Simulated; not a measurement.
# LiIn (Fd-3m): test of the smearing width

Wanted for LiIn (Fd-3m): a test of the smearing width.

All numbers are computed with an electronic-structure code through its Python package. Level of theory: DFT PBEsol, plane waves, PAW.

**1. The structure**

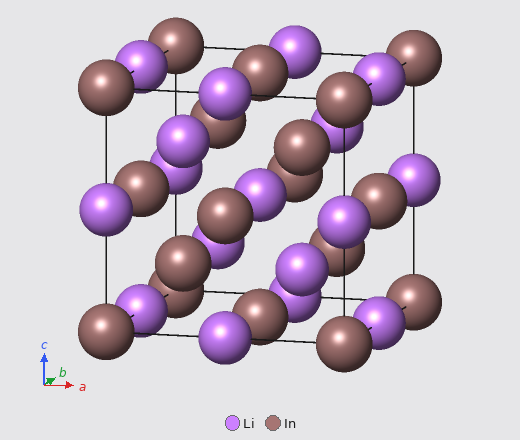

The starting structure, viewed slightly off an axis; lithium purple, indium brown. The cell is the conventional one. Atoms on cell faces are repeated.

Input file liin.xyz:

```xyz
4
Lattice="0.0 3.393 3.393 3.393 0.0 3.393 3.393 3.393 0.0" Properties=species:S:1:pos:R:3 pbc="T T T"
Li    3.39300000    3.39300000    3.39300000
Li    5.08950000    5.08950000    5.08950000
In    0.00000000    0.00000000    0.00000000
In    1.69650000    1.69650000    1.69650000
```

**2. The code**

run_smear.py reads:

```python
'''How the energy of LiIn depends on the smearing.'''

import dft as az
import matplotlib.pyplot as plt

params = {
    'xc': 'PBEsol',
    'k_length': 20,
}


def main() -> None:
    system = az.Crystal.from_extxyz('liin.xyz')

    setup = (
        system.calculation()
        .functional(params['xc'])
        .pseudopotentials('paw')
        .basis(41 * az.Ry)
        .kpoints(length=params['k_length'])
        .forces()
        .stress()
    )

    rows = []
    for value in [0.3, 0.2, 0.1, 0.05]:
        rep = setup.occupations('cold', width=value).run(threads=1).report
        rows.append((value, rep['free_energy_ev'] / len(rep['lattice']['sites']), rep['n_iterations'], sum(rep['stress_gpa'][i][i] for i in range(3)) / 3, max(abs(f) for row in rep['forces_ev_ang'] for f in row), rep['n_kpoints']))

    print('  width (eV)   F/atom (eV)    iterations       P (GPa)  max component (eV/A)      k-points')
    for row in rows:
        print(f'{str(row[0]):>12s}  {row[1]:12.5f}  {row[2]:12d}  {row[3]:12.3f}  {row[4]:20.4f}  {row[5]:12d}')

    # differences from the last row
    for row in rows[:-1]:
        shift = 1000 * (row[1] - rows[-1][1])
        print(f'{row[0]}: {shift:+.2f} meV/atom' + ('  (within 1 meV)' if abs(shift) < 1 else ''))
    plt.figure(figsize=(4.5, 3))
    plt.plot([str(row[0]) for row in rows], [1000 * (row[1] - rows[-1][1]) for row in rows], 'o-')
    plt.xlabel('width (eV)')
    plt.ylabel('F - F(last) (meV/atom)')
    plt.tight_layout()
    plt.savefig('smear.png', dpi=100)


if __name__ == '__main__':
    main()
```

**3. The input behind the calls**

The engine receives this input (first run):

```yaml
crystal:
  lattice:
    - [0.0, 3.393, 3.393]
    - [3.393, 0.0, 3.393]
    - [3.393, 3.393, 0.0]
  atoms:
    - { symbol: Li, position: [0.5, 0.5, 0.5] }
    - { symbol: Li, position: [0.7500000000000001, 0.7500000000000001, 0.7500000000000001] }
    - { symbol: In, position: [0.0, 0.0, 0.0] }
    - { symbol: In, position: [0.25, 0.25, 0.25] }
basis:
  ecutwfc: 557.833418042754
kpoints:
  mp_grid:
    grid: [5, 5, 5]
hamiltonian:
  xc: pbesol
  pseudopotentials:
    kind: paw
scf:
  occupations:
    method: cold
    width: 0.3
output:
  forces: true
  stress: true
```

**4. The run**

The run is started by

```
$ python run_smear.py
```

What it wrote:

```text
  width (eV)   F/atom (eV)    iterations       P (GPa)  max component (eV/A)      k-points
         0.3   -2864.47657             5        -0.519                0.0000            10
         0.2   -2864.47605             5        -0.659                0.0000            10
         0.1   -2864.47624             5        -0.746                0.0000            10
        0.05   -2864.47604             7        -0.703                0.0000            10
0.3: -0.53 meV/atom  (within 1 meV)
0.2: -0.01 meV/atom  (within 1 meV)
0.1: -0.20 meV/atom  (within 1 meV)
```

Wall time 14 s (1 thread of Arm Neoverse N1, shared host); peak memory 0.46 GiB.

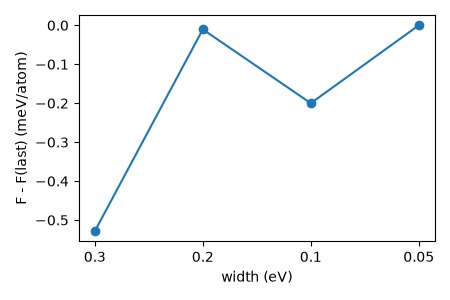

smear.png, as the script drew it.

**5. Inputs of later runs**

The engine's inputs for the other runs:

Run 2, against run 1:

```diff
@@ -23 +23 @@
-    width: 0.3
+    width: 0.2
```

Run 3, against run 1:

```diff
@@ -23 +23 @@
-    width: 0.3
+    width: 0.1
```

Run 4, against run 1:

```diff
@@ -23 +23 @@
-    width: 0.3
+    width: 0.05
```

**6. The runs side by side**

One row for each of the 4 runs:

| run | width (eV) | energy from run 4 (meV/atom) | the same at zero width (meV/atom) | pressure (GPa) | SCF cycles | CPU time (s) |
| --- | --- | --- | --- | --- | --- | --- |
| 1 | 0.3 | -0.53 | 0.16 | -0.52 | 5 | 2.8 |
| 2 | 0.2 | -0.01 | 0.07 | -0.66 | 5 | 2.5 |
| 3 | 0.1 | -0.20 | -0.31 | -0.75 | 5 | 2.6 |
| 4 | 0.05 | 0.00 | 0.00 | -0.70 | 7 | 3 |

Energies are free energies F = E - TS of the smeared occupations. 

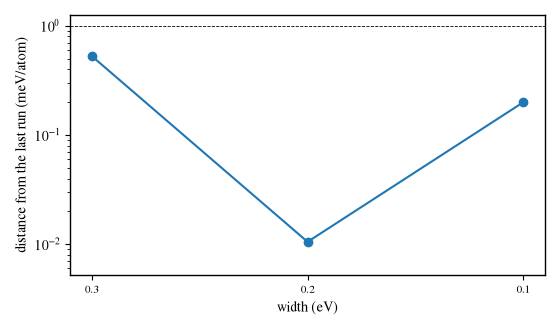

How far each run lies from the last one; the dashed line marks 1 meV/atom.

**7. Outcome**

```
                              quantity           value
                         runs compared               4
       last run but one, from the last  -0.20 meV/atom
within 5 meV/atom of the last run from             0.3
```

**Reading.** Going from 0.05 to 0.3 eV changes F by -0.5 meV an atom. This scheme is built to cancel the term in the square of the width, so the shifts stay small and are partly the mesh's error. The pressure moves from -0.70 to -0.52 GPa. Caveats:
- The mesh is modest for a metal, so energies can be off by several to tens of meV an atom and pressures by half a GPa or more; differences at equal mesh fare better.
- Forces vanish by symmetry here and test nothing.
- The narrowest width needs the finest mesh, so the last row is no converged reference.
- Pressure is positive in compression.
